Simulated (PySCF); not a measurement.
## Single-point calculation, with input and output: BCl₂ (charge +1)

System: BCl₂, charge +1, SMILES Cl[B+]Cl.
Method: wB97X/cc-pVTZ, RKS (PySCF 2.14.0).

The geometry comes from this level: PBE0-D4/def2-TZVP.

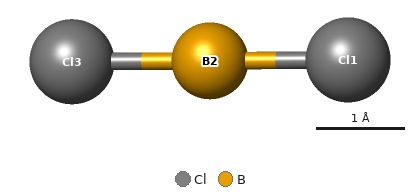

Figure 1. The structure as given in the input (ball-and-stick view, seen at a tilt; atoms are numbered from 1 in the order of the input). Bond lengths as drawn: B–Cl 1.61 Å.

Input file (calc.py)
```python
from pyscf import gto, dft

system = gto.Mole()
system.atom = '''
Cl    -2.396022     1.484720    -1.143851
B      0.000019     0.000038     0.000000
Cl     2.396003    -1.484758     1.143832
'''
system.unit = 'bohr'
system.max_memory = 1860
system.basis = 'cc-pvtz'
system.verbose = 4
system.spin = 0
system.charge = 1
system.build()

mf = dft.RKS(system, xc='wb97x')
mf.conv_tol = 1e-10
mf.grids.level = 5
mf.kernel()
if not mf.converged:
    mf = mf.newton().run(mf.mo_coeff, mf.mo_occ)

e_final = mf.e_tot
print(f'total energy: {e_final:.8f} hartree')
```

Hardware: 1 thread of Arm Neoverse V1, 24 GiB of memory available, shared host.

Launched with:
```bash
OMP_NUM_THREADS=1 python calc.py
```

The program's output
```
PySCF version 2.14.0

[INPUT] num. atoms = 3
[INPUT] num. electrons = 38
[INPUT] charge = 1
[INPUT] spin (= nelec alpha-beta = 2S) = 0
[INPUT] symmetry False subgroup None
[INPUT] Mole.unit = bohr
[INPUT] Symbol           X                Y                Z      unit          X                Y                Z       unit  Magmom
[INPUT]  1 Cl    -1.267920239263   0.785679988597  -0.605299881888 AA   -2.396022000000   1.484720000000  -1.143851000000 Bohr   0.0
[INPUT]  2 B      0.000010054367   0.000020108734   0.000000000000 AA    0.000019000000   0.000038000000   0.000000000000 Bohr   0.0
[INPUT]  3 Cl     1.267910184896  -0.785700097331   0.605289827521 AA    2.396003000000  -1.484758000000   1.143832000000 Bohr   0.0

nuclear repulsion = 103.386292418705
number of shells = 27
number of NR pGTOs = 160
number of NR cGTOs = 98
basis = cc-pvtz
ecp = {}

******** <class 'pyscf.dft.rks.RKS'> ********
method = RKS
initial guess = minao
damping factor = 0
level_shift factor = 0
DIIS = <class 'pyscf.scf.diis.CDIIS'>
diis_start_cycle = 1
diis_space = 8
diis_damp = 0
SCF conv_tol = 1e-10
SCF conv_tol_grad = None
SCF max_cycles = 50
direct_scf = True
direct_scf_tol = 1e-13
XC library pyscf.dft.libxc version 7.0.0
    S. Lehtola, C. Steigemann, M. J.T. Oliveira, and M. A.L. Marques.,  SoftwareX 7, 1–5 (2018)
XC functionals = wb97x
radial grids:
    Treutler-Ahlrichs [JCP 102, 346 (1995); DOI:10.1063/1.469408] (M4) radial grids

becke partition: Becke, JCP 88, 2547 (1988); DOI:10.1063/1.454033
pruning grids: <function nwchem_prune>
grids dens level: 5
symmetrized grids: False
atomic radii adjust function: <function treutler_atomic_radii_adjust>
small_rho_cutoff = 0
Set gradient conv threshold to 1e-05
Initial guess from minao.
tot grids = 129256
init E= -945.894222720073
  HOMO = -0.453821846619068  LUMO = -0.00778207018032395  gap/eV = 12.13736
cycle= 1 E= -944.924433436263  delta_E= 0.97  |g|= 0.489  |ddm|= 1.44
  HOMO = -0.75244191172638  LUMO = -0.314909323602784  gap/eV = 11.90587
cycle= 2 E= -944.96079951864  delta_E= -0.0364  |g|= 0.458  |ddm|= 0.672
  HOMO = -0.73135536020219  LUMO = -0.23387835592481  gap/eV = 13.53704
cycle= 3 E= -945.013934766326  delta_E= -0.0531  |g|= 0.0519  |ddm|= 0.251
  HOMO = -0.713997836703476  LUMO = -0.219143459079515  gap/eV = 13.46567
cycle= 4 E= -945.014460344737  delta_E= -0.000526  |g|= 0.0138  |ddm|= 0.0502
  HOMO = -0.714072666277869  LUMO = -0.217253516608432  gap/eV = 13.51914
cycle= 5 E= -945.014518366687  delta_E= -5.8e-05  |g|= 0.00189  |ddm|= 0.0173
  HOMO = -0.713972306601464  LUMO = -0.21741301712968  gap/eV = 13.51207
cycle= 6 E= -945.014521177733  delta_E= -2.81e-06  |g|= 0.000472  |ddm|= 0.00306
  HOMO = -0.713989974467596  LUMO = -0.217438209041225  gap/eV = 13.51186
cycle= 7 E= -945.014521360675  delta_E= -1.83e-07  |g|= 9.47e-05  |ddm|= 0.000743
  HOMO = -0.713986324623579  LUMO = -0.217429901494925  gap/eV = 13.51199
cycle= 8 E= -945.014521365474  delta_E= -4.8e-09  |g|= 1.31e-05  |ddm|= 0.000144
  HOMO = -0.713987283712739  LUMO = -0.217429320081822  gap/eV = 13.51203
cycle= 9 E= -945.014521365544  delta_E= -6.93e-11  |g|= 2.03e-06  |ddm|= 1.81e-05
  HOMO = -0.713986497341013  LUMO = -0.21742889879728  gap/eV = 13.51202
Extra cycle  E= -945.014521365544  delta_E= -4.55e-13  |g|= 9.33e-07  |ddm|= 2.98e-06
converged SCF energy = -945.014521365544
total energy: -945.01452137 hartree
```

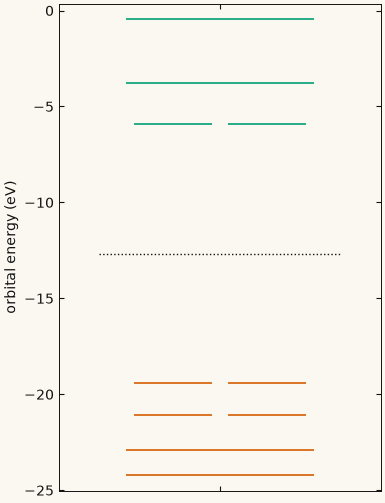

Figure 2. Orbital energies near the frontier; the dotted line parts filled from empty levels, and levels within 0.02 eV of each other stand side by side. Highest filled −19.43 eV, lowest empty −5.92 eV, 13.51 eV apart.

Summary

| quantity | value |
| --- | --- |
| outcome | converged |
| total energy | −945.014521 hartree |
| basis functions | 98 |
| HOMO | −19.43 eV |
| LUMO | −5.92 eV |
| wall time | 18 s |
| peak memory | 0.47 GiB |

Further notes kept with the run: dipole of an ion depends on the origin.
